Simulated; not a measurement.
# Phonon branches of TiO₂

Anatase (TiO₂), tetragonal, space group I4₁/amd (No. 141), with a = 3.740 Å and c = 9.459 Å. The plot shows phonons computed with LDA from force constants that density-functional perturbation theory gave on 4 × 4 × 4 wavevectors (a plane-wave cutoff of 420 eV and 12 × 12 × 12 k-points), at the computed lattice constants. The density of states beside it is slightly smoothed.

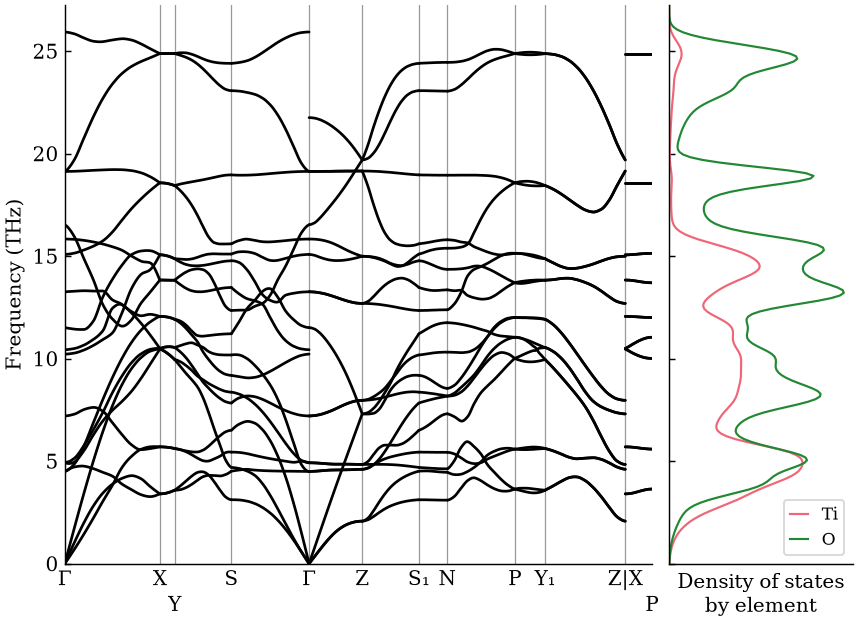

With six atoms in the primitive cell there are 18 branches, three of them acoustic. The top of the dispersion is 25.94 THz, reached at Γ. Half of the modes lie below 11.03 THz. Along Γ–Z, for example, the two lowest branches coincide: they are the transverse acoustic pair, which reaches 2.07 THz at Z. The LO–TO splitting is included. It puts the highest mode at Γ, approached from X, at 25.94 THz; without it all modes there would lie at 19.13 THz or below. The splitting depends on the direction from which Γ is reached, so some branches jump there.

Run time: 47 s on 1 × NVIDIA GB200 with 18 threads of Arm Neoverse V2, shared host (DFPT phonons, LDA, TiO2, 6 atoms, k-mesh 12×12×12, cutoff 420 eV, q-mesh 4×4×4).
